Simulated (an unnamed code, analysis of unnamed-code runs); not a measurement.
**The vacancy V_O (F centre) in Li2O (Fm-3m) at charge +1**

Wanted: the geometry of V_O (F centre) at charge +1 in Li2O (Fm-3m), and the states that it brings. We take a cell of 96 host atoms with 1 O taken out.

Main program and level: unnamed code; plane-wave PAW DFT, r2SCAN; relaxation and single points of a defect supercell at fixed charge in a uniform background.

**1. The structure**

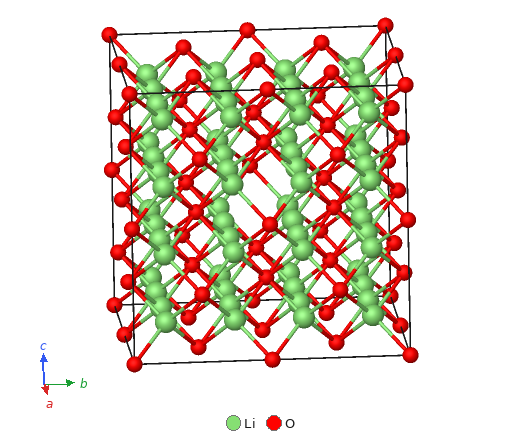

Start, viewed slightly off an axis; lithium green, oxygen red. Some periodic images of atoms are drawn too.

The cell holds 95 atoms: 64 Li and 31 O. Its edges and angles: a = 9.146 Å, b = 9.146 Å, c = 9.146 Å, α = 90.0°, β = 90.0°, γ = 90.0°. It derives from Li2O (space group Fm-3m). Nearest the centre at fractional (0.500, 0.500, 0.500): Li4 at 1.98 Å, Li20 at 1.98 Å, Li31 at 1.98 Å, Li39 at 1.98 Å, Li54 at 1.98 Å, Li62 at 1.98 Å, Li89 at 1.98 Å, Li73 at 1.98 Å. The cell carries charge +1.

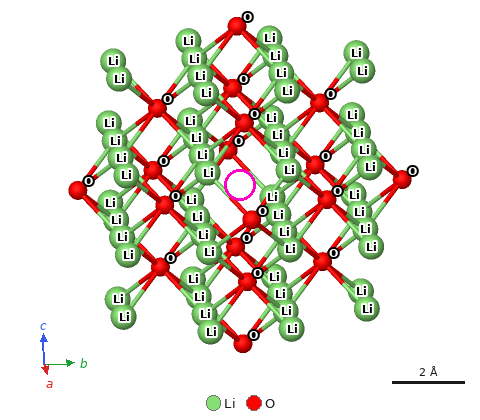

The atoms within 5 Å of the centre. A ring marks the centre wherever it is empty.

Known beforehand: the electronic dielectric constant, 2.93, and the static one, 6.74, computed on the host (DFPT, PBEsol, on the LDA cell), and a cell off the functional's own equilibrium shifts the ionic part.

The cell's shortest repeat is 9.1 Å.

The total moment is held at 1 μB.

**2. Geometry, r2SCAN**

Random displacements of about 0.05 Å break the site symmetry at the start, so that the relaxation can reach a distorted minimum if there is one. Forces are taken at the zone centre alone. The cell holds 1 electron fewer than the neutral one, with a uniform background that keeps it neutral on the whole. The electron count is odd, so at least one spin is unpaired; this run locks the moment at 1 μB.

Contents of qp1_M1.relax_smeared/input.yaml:

```yaml
crystal:
  lattice:
    - [4.57281668, 0.0, 0.0]
    - [0.0, 4.57281668, 0.0]
    - [0.0, 0.0, 4.57281668]
  atoms:
    - { symbol: Li, position: [0.25, 0.25, 0.75] }
    - { symbol: Li, position: [0.25, 0.75, 0.25] }
    - { symbol: Li, position: [0.75, 0.25, 0.25] }
    - { symbol: Li, position: [0.75, 0.75, 0.75] }
    - { symbol: Li, position: [0.25, 0.25, 0.25] }
    - { symbol: Li, position: [0.25, 0.75, 0.75] }
    - { symbol: Li, position: [0.75, 0.25, 0.75] }
    - { symbol: Li, position: [0.75, 0.75, 0.25] }
    - { symbol: O, position: [0.0, 0.0, 0.0] }
    - { symbol: O, position: [0.0, 0.5, 0.5] }
    - { symbol: O, position: [0.5, 0.0, 0.5] }
    - { symbol: O, position: [0.5, 0.5, 0.0] }
  supercell: [2, 2, 2]
  defects: [{ vacancy: 92 }]
total_charge: 1
basis:
  ecutwfc: 500
  xc_grid: 2
hamiltonian:
  xc: r2scan
kpoints:
  mp_grid: { grid: [1, 1, 1] }
magnetization:
  spin_polarized: true
  initial_magnetization: 1
  spin_locking: { lock_magnetization: hard }
scf:
  occupations: { method: fermi_dirac, width: 0.01 }
  max_iter: 100
output:
  forces: true
  charged_corrections: { epsilon: 2.93, static_epsilon: 6.74 }
relax:
  f_tol: 0.01
  max_steps: 80
  random_displacement: { amplitude: 0.05, seed: 7 }
checkpoint:
  write: "../qp1_M1.relax_smeared.run"
  compress: false
  write_wavefunctions: true
  write_every: 100000
```

Started as:

```bash
$ dft run input.yaml --threads 4 --pin off --max-ram 7536MiB --backend cpu --events-out ev --progress --plain --runs-dir out
```

Numbers of over 12 decimals in the logs are rounded to 6 here.

What it wrote:

```text
[... repeated set-up lines and file paths are left out, and long positions are rounded to six places ...]
Warning: This run holds its total moment fixed (magnetization.spin_locking.lock_magnetization: hard) and mixes its density by anderson or broyden (scf.mixing.algorithm, typed or taken by auto). [...]
Engine: dft, x86_64-unknown-linux-gnu
Pseudopotentials: kind: paw
Pseudopotential: Li, paw, valence charge 3, recommended cutoff 500 eV (meta_gga), Li.paw
Pseudopotential: O, paw, valence charge 6, recommended cutoff 500 eV (meta_gga), O.paw
Functional definition: r2SCAN
  parameter k0 = 0.174
  parameter k1 = 0.065
  parameter a1 = 4.9479
  exchange = r2scan_x(k0 = k0, k1 = k1, a1 = a1)
  correlation = r2scan_c
Crystal: 95 atoms, lattice volume = 764.965 Å³
Basis set: ecut = 500 eV, 19549 PW (Γ), exchange–correlation on 144×144×144 points (8 copies of the dense FFT grid, shifted against one another)
Bands: 284, of which v1, the nominal top of the filled ones, is band 189 counted from 1 (188 counted from 0)
Symmetry: 1 space group operations
k-points: 1
Non-local potential: Li, projectors of the file, l = 0: 3, l = 1: 2, l = 2: 1
Non-local potential: O, projectors of the file, l = 0: 2, l = 1: 2, l = 2: 1
PAW form: soft (Blöchl's): semilocal exchange-correlation on the pseudo side does not see the compensation charge
PAW frozen core: O, regenerated for the run's functional (the file was generated under x = pbe(κ = 0.804, μ = 0.219515), c = pbe(β = 0.066725))
PAW one-centre angular grid: Li, 302 points (default); XC on 327 of its mesh's 2665 points in the sphere
PAW one-centre angular grid: O, 302 points (default); XC on 160 Gauss nodes
Initial density: superposition of atomic densities (chi_scale 0.1, normalization cell, long waves kept (reshape's long-wave potential 0.42 eV rms))
Starting moments: Σ|m| = 1 μB on 95 of 95 sites
Initial wavefunctions: pseudopotential atomic-orbital guess
Functional: x = r2scan, c = r2scan; τ floored in thin density (d = 2e-4 eV/Å³)
SCF iter   1: F=—  HF=-30848.795685 eV  |F-HF|=—  |Δ(HF+E_count)|=         —  Δρ=2.77e-2 (↑2.54e-2 ↓2.77e-2)  dr2=1.76e1  dr2_τ=6.56e-1  dr2_m=7.47e-2  M=1.000 μB ∫|m|=1.020 μB  β_m=1.20  ethr=3.10e-3  ⟨swp⟩=6.0  Hψ=2469  notcnv=0  defer=82
preconditioner: auto → Resta (q_TF=auto, 2.425 Å⁻¹)  ε∞=2.7  [insulator: Δε(μ)=1.621 eV  Ē_g=16.430 eV  σ=0.010 eV  W_gap=1.00  n_scr=178 (ndim 8)  ℏωp=21.2 eV  f_vac=0.000  D(μ)=0.00/eV (n_scr^D=0)  ε∞_Penn≈2.7]
spin=Collinear: Resta preconditioning applied to the charge; magnetization (m = ρ↑ − ρ↓) channel mixes plain (no charge-response kernel on spin).
SCF iter   2: F=—  HF=-30856.007773 eV  |F-HF|=—  |Δ(HF+E_count)|=    7.21e0  Δρ=1.98e-2 (↑1.98e-2 ↓1.94e-2)  dr2=9.29e0  dr2_τ=9.77e-2  dr2_m=1.27e-3  M=1.000 μB ∫|m|=1.057 μB  β_m=1.20  ethr=3.10e-3  ⟨swp⟩=2.0  Hψ=670  notcnv=0  defer=176  κ⁻¹=1.0e0(r=1)
SCF iter   3: F=—  HF=-30859.800727 eV  |F-HF|=—  |Δ(HF+E_count)|=    3.79e0  Δρ=1.01e-2 (↑9.36e-3 ↓1.01e-2)  dr2=2.06e0  dr2_τ=3.23e-2  dr2_m=4.04e-3  M=1.000 μB ∫|m|=1.078 μB  β_m=1.20  ethr=2.46e-3  ⟨swp⟩=2.5  Hψ=661  notcnv=0  defer=177  κ⁻¹=1.5e-1(r=2)
SCF iter   4: F=—  HF=-30860.988500 eV  |F-HF|=—  |Δ(HF+E_count)|=    1.19e0  Δρ=3.38e-3 (↑3.38e-3 ↓3.09e-3)  dr2=2.54e-1  dr2_τ=4.67e-3  dr2_m=1.25e-3  M=1.000 μB ∫|m|=1.084 μB  β_m=1.20  ethr=5.46e-4  ⟨swp⟩=3.0  Hψ=586  notcnv=0  defer=177  κ⁻¹=3.5e-2(r=3)
SCF iter   5: F=—  HF=-30861.097243 eV  |F-HF|=—  |Δ(HF+E_count)|=   1.09e-1  Δρ=1.67e-3 (↑1.67e-3 ↓1.45e-3)  dr2=3.54e-2  dr2_τ=6.65e-4  dr2_m=4.02e-4  M=1.000 μB ∫|m|=1.055 μB  β_m=1.20  ethr=6.74e-5  ⟨swp⟩=2.5  Hψ=632  notcnv=0  defer=177  κ⁻¹=3.2e-3(r=4)
SCF iter   6: F=—  HF=-30861.122102 eV  |F-HF|=—  |Δ(HF+E_count)|=   2.49e-2  Δρ=1.03e-3 (↑8.94e-4 ↓1.03e-3)  dr2=1.30e-2  dr2_τ=2.62e-4  dr2_m=1.21e-4  M=1.000 μB ∫|m|=1.056 μB  β_m=1.20  ethr=9.38e-6  ⟨swp⟩=2.5  Hψ=588  notcnv=0  defer=177  κ⁻¹=9.1e-4(r=5)
SCF iter   7: F=—  HF=-30861.132423 eV  |F-HF|=—  |Δ(HF+E_count)|=   1.03e-2  Δρ=1.54e-4 (↑1.37e-4 ↓1.54e-4)  dr2=3.28e-4  dr2_τ=9.60e-6  dr2_m=1.15e-5  M=1.000 μB ∫|m|=1.056 μB  β_m=1.20  ethr=3.45e-6  ⟨swp⟩=2.5  Hψ=600  notcnv=0  defer=177  κ⁻¹=7.0e-5(r=6)
SCF iter   8: F=—  HF=-30861.133325 eV  |F-HF|=—  |Δ(HF+E_count)|=   9.02e-4  Δρ=9.50e-5 (↑9.50e-5 ↓9.27e-5)  dr2=1.33e-4  dr2_τ=3.51e-6  dr2_m=6.19e-7  M=1.000 μB ∫|m|=1.054 μB  β_m=1.20  ethr=8.69e-8  ⟨swp⟩=2.0  Hψ=680  notcnv=0  defer=177  κ⁻¹=7.3e-6(r=7)
SCF iter   9: F=—  HF=-30861.133370 eV  |F-HF|=—  |Δ(HF+E_count)|=   4.50e-5  Δρ=2.95e-5 (↑2.95e-5 ↓2.92e-5)  dr2=1.11e-5  dr2_τ=3.92e-7  dr2_m=5.47e-7  M=1.000 μB ∫|m|=1.054 μB  β_m=1.20  ethr=3.53e-8  ⟨swp⟩=2.0  Hψ=781  notcnv=0  defer=177  κ⁻¹=2.1e-6(r=8)
SCF iter  10: F=—  HF=-30861.133382 eV  |F-HF|=—  |Δ(HF+E_count)|=   1.22e-5  Δρ=1.10e-5 (↑9.97e-6 ↓1.10e-5)  dr2=1.81e-6  dr2_τ=5.82e-8  dr2_m=6.30e-8  M=1.000 μB ∫|m|=1.054 μB  β_m=1.20  ethr=6.63e-10  ⟨swp⟩=3.0  Hψ=1330  notcnv=0  κ⁻¹=3.9e-7(r=8)
SCF iter  11: F=-30861.133383 eV  HF=-30861.133383 eV  |F-HF|=3.59e-7  |Δ(HF+E_count)|=   9.13e-7  Δρ=6.03e-6 (↑6.03e-6 ↓5.85e-6)  dr2=6.23e-7  dr2_τ=1.78e-8  dr2_m=9.36e-9  M=1.000 μB ∫|m|=1.054 μB  ethr=4.81e-10  ⟨swp⟩=3.0  Hψ=1010  notcnv=0
SCF 1 converged in 11 iterations: F = -30861.133383 eV  dr2 = 6.23e-7
  greatest PAW one-centre occupation: 0.999 electrons in one spin orbital (limit 2), on the Li atom at site 6 (counted from 0), in its partial waves of l = 0
relax step   1: F+E_penalty+E_count = -30861.13338297 eV  Δ(F+E_penalty+E_count) = +0.000e0 eV  max|allowed force component| = 1.070e0 eV/Å  Δτ_max = 0.0000 Å  (11 SCF iters, dr2 threshold 2.50e-6 eV, accepted)
[... the SCF cycles and remarks between the steps are left out from here to the last step ...]
relax step   2: F+E_penalty+E_count = -30862.39855622 eV  Δ(F+E_penalty+E_count) = -1.265e0 eV  max|allowed force component| = 5.184e-1 eV/Å  Δτ_max = 0.1209 Å  (7 SCF iters, dr2 threshold 7.15e-5 eV, accepted)
relax step   3: F+E_penalty+E_count = -30862.82207043 eV  Δ(F+E_penalty+E_count) = -4.235e-1 eV  max|allowed force component| = 2.931e-2 eV/Å  Δτ_max = 0.0873 Å  (7 SCF iters, dr2 threshold 1.68e-5 eV, accepted)
SCF iter   1: F=—  HF=-30862.822532 eV  |F-HF|=—  |Δ(HF+E_count)|=         —  Δρ=2.18e-4 (↑1.96e-4 ↓2.18e-4)  dr2=6.62e-4  dr2_τ=6.48e-4  dr2_m=2.71e-6  M=1.000 μB ∫|m|=1.041 μB  β_m=1.20  ethr=3.12e-6  ⟨swp⟩=5.5  Hψ=1434  notcnv=0  defer=180
SCF iter   2: F=—  HF=-30862.822626 eV  |F-HF|=—  |Δ(HF+E_count)|=   9.37e-5  Δρ=1.47e-4 (↑1.46e-4 ↓1.47e-4)  dr2=3.37e-4  dr2_τ=8.98e-6  dr2_m=6.34e-8  M=1.000 μB ∫|m|=1.041 μB  β_m=1.20  ethr=1.76e-7  ⟨swp⟩=2.0  Hψ=940  notcnv=0  defer=180  κ⁻¹=1.0e0(r=1)
SCF iter   3: F=—  HF=-30862.822747 eV  |F-HF|=—  |Δ(HF+E_count)|=   1.21e-4  Δρ=7.52e-5 (↑7.52e-5 ↓7.52e-5)  dr2=9.21e-5  dr2_τ=2.07e-6  dr2_m=1.17e-7  M=1.000 μB ∫|m|=1.041 μB  β_m=1.20  ethr=8.95e-8  ⟨swp⟩=2.0  Hψ=479  notcnv=0  defer=180  κ⁻¹=1.1e-1(r=2)
SCF iter   4: F=—  HF=-30862.823545 eV  |F-HF|=—  |Δ(HF+E_count)|=   7.98e-4  Δρ=1.46e-5 (↑1.46e-5 ↓1.36e-5)  dr2=4.78e-6  dr2_τ=6.03e-8  dr2_m=3.69e-8  M=1.000 μB ∫|m|=1.041 μB  β_m=1.20  ethr=2.44e-8  ⟨swp⟩=2.0  Hψ=576  notcnv=0  defer=180  κ⁻¹=4.9e-3(r=3)
SCF iter   5: F=—  HF=-30862.823544 eV  |F-HF|=—  |Δ(HF+E_count)|=   9.84e-7  Δρ=6.86e-6 (↑6.75e-6 ↓6.86e-6)  dr2=8.90e-7  dr2_τ=1.90e-8  dr2_m=2.19e-8  M=1.000 μB ∫|m|=1.041 μB  β_m=1.20  ethr=1.27e-9  ⟨swp⟩=2.5  Hψ=607  notcnv=0  defer=180  κ⁻¹=1.0e-3(r=4)
SCF iter   6: F=—  HF=-30862.823544 eV  |F-HF|=—  |Δ(HF+E_count)|=   1.51e-8  Δρ=4.37e-6 (↑4.24e-6 ↓4.37e-6)  dr2=3.63e-7  dr2_τ=8.92e-9  dr2_m=3.81e-9  M=1.000 μB ∫|m|=1.041 μB  β_m=1.20  ethr=2.36e-10  ⟨swp⟩=2.0  Hψ=482  notcnv=0  defer=180  κ⁻¹=2.0e-4(r=5)
SCF iter   7: F=-30862.823544 eV  HF=-30862.823544 eV  |F-HF|=2.54e-8  |Δ(HF+E_count)|=   9.40e-8  Δρ=1.36e-6 (↑1.36e-6 ↓1.34e-6)  dr2=2.46e-8  dr2_τ=1.09e-9  dr2_m=1.71e-10  M=1.000 μB ∫|m|=1.041 μB  ethr=2.65e-11  ⟨swp⟩=1.5  Hψ=1342  notcnv=0
SCF 4 converged in 7 iterations: F = -30862.823544 eV  dr2 = 2.46e-8
relax step   4: F+E_penalty+E_count = -30862.82354374 eV  Δ(F+E_penalty+E_count) = -1.473e-3 eV  max|allowed force component| = 1.348e-3 eV/Å  Δτ_max = 0.0084 Å  (7 SCF iters, accepted)
NSCF: frozen V_eff on 1 k-points
the band table was solved once a step of the walk had ended and its energy, with any forces and stress, was formed, with the checks that follow a solve (2537 applications of the Hamiltonian). They found nothing against the state; [...]
iter 1 solved again at ethr=6.55e-12 eV; its pass at ethr=3.10e-3 eV (dr2=2.47e-8 eV) is discarded
SCF iter   1: F=—  HF=-30862.823544 eV  |F-HF|=—  |Δ(HF+E_count)|=         —  Δρ=1.36e-6 (↑1.36e-6 ↓1.34e-6)  dr2=2.46e-8  dr2_τ=1.09e-9  dr2_m=1.71e-10  M=1.000 μB ∫|m|=1.041 μB  β_m=1.20  ethr=6.55e-12  ⟨swp⟩=1.0  Hψ=1568  notcnv=0
SCF iter   2: F=-30862.823544 eV  HF=-30862.823544 eV  |F-HF|=1.42e-8  |Δ(HF+E_count)|=   1.34e-8  Δρ=9.89e-7 (↑9.89e-7 ↓9.89e-7)  dr2=1.39e-8  dr2_τ=5.05e-10  dr2_m=6.38e-12  M=1.000 μB ∫|m|=1.041 μB  ethr=6.54e-12  ⟨swp⟩=3.0  Hψ=955  notcnv=0
SCF 5 converged in 2 iterations: F = -30862.823544 eV  dr2 = 1.39e-8
NSCF: frozen V_eff on 1 k-points
the band table was solved once a step of the walk had ended and its energy, with any forces and stress, was formed, with the checks that follow a solve (1792 applications of the Hamiltonian). They found nothing against the state; [...]
SCF converged after 2 iterations
Stability not checked: this state was not tested for a lower state beside it, because the mixer in use, unlike msr1, does not test its closes by its own steps (another_mixer; see scf.mixing.algorithm and scf.lower_state_search)
Magnetization: 1.0000 μB (189.0000 up, 188.0000 down)
Absolute magnetization: 1.0413 μB (∫|ρ↑−ρ↓|, with the PAW one-centre terms)
Spin contamination: 0.0016 ħ² per cell (⟨S²⟩ above its minimum at these occupations)
Per-site moments (μB) at R_I (Å): [(0.000270049, 0.815717), (0.000269982, 0.815710), (0.000269777, 0.815714), [... 92 left out ...]
Free energy (F): -30862.823544 eV
Harris-Foulkes:  -30862.823544 eV  (|F-HF|=1.42e-8)
Internal energy: -30862.823544 eV  (E = F + TS)
E sigma→0 (E₀):  -30862.823544 eV
Fermi energy:    5.278031 (↑ 6.450851, ↓ 4.388467) eV
--- Per-component energies (eV) ---
  E_band       = -5854.051298
  E_kinetic    = 7002.486146
  E_local      = -18208.850674  (includes V_loc(G=0)·N_el)
  E_nonlocal   = -647.609477
  E_hartree    = 6116.137137
  E_xc         = -3016.900164
  E_vxc        = -4344.944087  (∫ρ·V_xc dr)
  E_paw        = -6360.614428  (= ΣΔE_a)
  E_vpaw       = -2169.104329  (= ΣTr[D̂ρ^β])
  E_aug_tail   = 0.027806  (compensation charges beyond the density's cutoff)
  E_vtau       = 281.668656  (kinetic-family band-sum trace: ∫τ·v_τ [+ j·A + Jᵃ·Aᵃ] dr)
  E_ewald      = -15746.509721
  E_core_change = -0.990168  (= ΣΔE_core)
  E_smearing   = -0.000000  (= −TS)
  E_closure    = -0.000000  (closes the sum)
  E_deformation_potential = 17.727878  (in the stress; not in F)
  Σ components = -30862.823544   (vs F -30862.823544, Δ=0.00e0)
--- Forces (eV/Å), atoms counted from 1 ---
  atom   1  Li    -0.00030477    -0.00030863    -0.00022344
  atom   2  Li    -0.00023278     0.00027166    -0.00044098
  [... 1 atom left out ...]
  atom   4  Li     0.00049561     0.00051932     0.00088448
  [... 15 atoms left out ...]
  atom  20  Li     0.00039790     0.00045143    -0.00105437
  [... 10 atoms left out ...]
  atom  31  Li     0.00069917    -0.00115812     0.00098674
  [... 7 atoms left out ...]
  atom  39  Li     0.00006090    -0.00062958    -0.00079257
  [... 7 atoms left out ...]
  atom  47  O      0.00002462     0.00026996    -0.00028962
  [... 6 atoms left out ...]
  atom  54  Li    -0.00098368     0.00103327     0.00100511
  [... 3 atoms left out ...]
  atom  58  O     -0.00039612    -0.00021201    -0.00057817
  [... 3 atoms left out ...]
  atom  62  Li    -0.00103473     0.00104713    -0.00106544
  [... 10 atoms left out ...]
  atom  73  Li    -0.00079039    -0.00053292     0.00030783
  [... 15 atoms left out ...]
  atom  89  Li    -0.00063219    -0.00049177    -0.00111778
  [... 6 atoms left out ...]
  max |Σ_I F_I| component: 2.52e-2 eV/Å
--- Charged-cell corrections in eV (Makov–Payne, q = +1.000 e, ε = 6.740) ---
  F (periodic)     = -30862.823544  (uncorrected; the corrections below are reported, never added to it)
  E_corr1          = +0.331400  (monopole, q²α_M/2εL)
  F Makov-Payne    = -30862.492143  (F + E_corr1; no measured alignment; for a localised charge, not one spread in a band: unchecked)
  no potential alignment in this run, which stands beside a crystal: run the host's input off dft write-host-input, and read the two finished runs by dft place-levels (neither reads a slab, a wire or a sheet, whose cell leaves a vacuum)
--- Band table (eV) ---
  k-point 0 ↑: bands = ["-41.6440", "-41.6094", "-41.6092", "-41.6091", [... 276 left out ...] "17.4075", "17.4076", "17.4077", "17.4274"]
  k-point 0 ↓: bands = ["-41.6226", "-41.5887", "-41.5885", "-41.5884", [... 276 left out ...] "17.4032", "17.4033", "17.4034", "17.4298"]
--- Relaxed structure (4 steps of the walk, 4 accepted, 0 SCFs on fresh bases) ---
  F+E_penalty+E_count = -30862.82354374 eV   max|allowed force component| = 1.348e-3 eV/Å
  atoms:
    - { symbol: Li, position: [0.125031, 0.124328, 0.374680] }
    - { symbol: Li, position: [0.125019, 0.374426, 0.124574] }
    [... 1 atom left out ...]
    - { symbol: Li, position: [0.364665, 0.363944, 0.364182] }
    [... 15 atoms left out ...]
    - { symbol: Li, position: [0.364672, 0.363941, 0.635752] }
    [... 10 atoms left out ...]
    - { symbol: Li, position: [0.364636, 0.635513, 0.364163] }
    [... 7 atoms left out ...]
    - { symbol: Li, position: [0.364676, 0.635496, 0.635740] }
    [... 7 atoms left out ...]
    - { symbol: O, position: [0.251327, 0.499720, 0.749081] }
    [... 6 atoms left out ...]
    - { symbol: Li, position: [0.636227, 0.363900, 0.364173] }
    [... 3 atoms left out ...]
    - { symbol: O, position: [0.500430, 0.250606, 0.250865] }
    [... 3 atoms left out ...]
    - { symbol: Li, position: [0.636236, 0.363910, 0.635752] }
    [... 10 atoms left out ...]
    - { symbol: Li, position: [0.636195, 0.635464, 0.364206] }
    [... 15 atoms left out ...]
    - { symbol: Li, position: [0.636224, 0.635485, 0.635772] }
    [... 6 atoms left out ...]
```

It took 79 s on 4 threads of Intel Xeon Platinum 8375C at 2.90GHz (Ice Lake), shared host; peak memory 2.1 GiB; 5.1 min of CPU time.

The steps of the relaxation:

```tsv
step	energy less that of the first step (eV)	largest force component (eV/Å)
1	0.0000	1.0699
2	-1.2652	0.5184
3	-1.6887	0.0293
4	-1.6902	0.0013
```

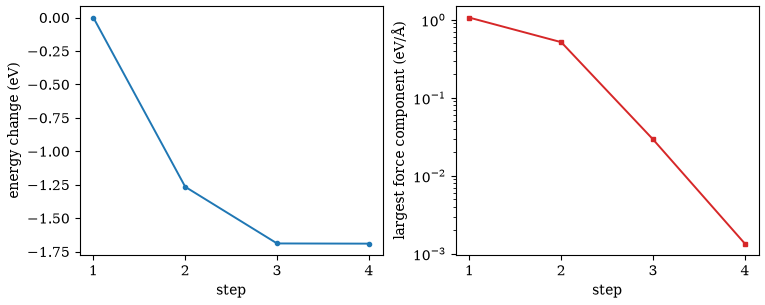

Energy and largest force along the relaxation.

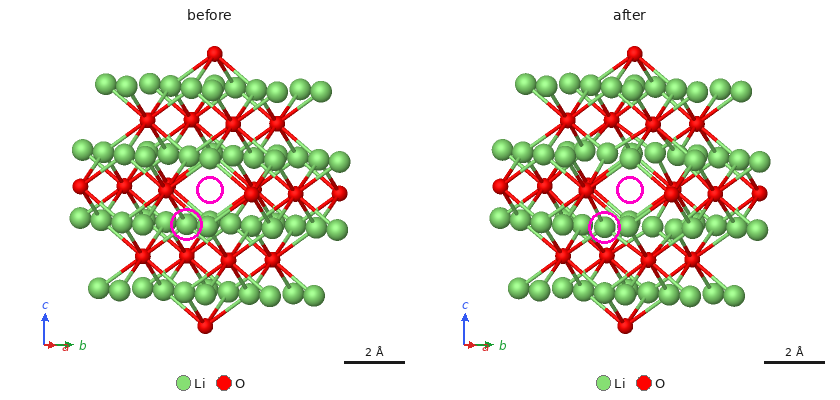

Before and after: the atoms that start within 5 Å of the centre. Li54, which moves most, is ringed if it is among them. A ring with no atom in it marks the empty centre.

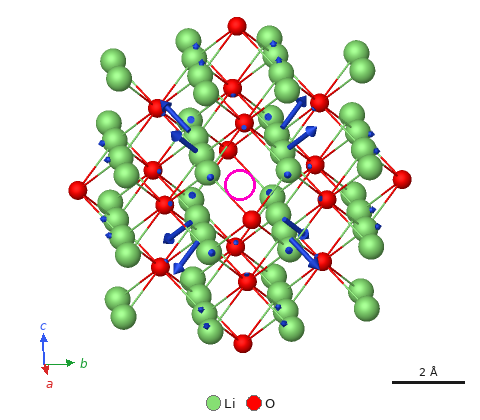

Displacements in the relaxation from the typed sites near the centre, exaggerated, the mean shift taken out; the longest in the cell stands for 0.17 Å. A ring marks the centre wherever it is empty.

The atoms that moved most (Å, from the sites as typed, ahead of the random displacement, the mean shift of all atoms taken out):

```tsv
atom	dx	dy	dz	length
Li54	0.099	-0.099	-0.099	0.171
Li62	0.099	-0.099	0.099	0.171
Li31	-0.099	0.099	-0.099	0.171
Li89	0.099	0.099	0.099	0.171
Li4	-0.098	-0.099	-0.099	0.171
Li20	-0.098	-0.099	0.099	0.171
Li39	-0.098	0.099	0.099	0.171
Li73	0.099	0.098	-0.098	0.170
```

The largest force component ends at 0.0013 eV/Å, within the tolerance of 0.01 eV/Å. The energy fell by 1.69 eV, counted from the randomly displaced start.

The atoms nearest to the centre after the run:

```tsv
atom	distance (Å)
Li39	2.147
Li31	2.148
Li20	2.150
Li4	2.150
Li73	2.151
Li89	2.152
Li62	2.155
Li54	2.155
```

(Continued in part 2 of 2.)

[Logs are printed without paths, hosts, clocks, repeated set-up lines and the standing remarks that a program may print on its own settings, such as how far it seeks lower states.]

[Hosts, paths, dates, database ids (printed as entryN), source tags and the programs' standing remarks are cut or masked in the printed files.]

[A defect's name tells the site on which it was built; relaxed atoms can leave that site.]

[For some hosts the program warned that the k-mesh of the response run may be too coarse for force constants and the static dielectric constant; such warnings are not shown here.]
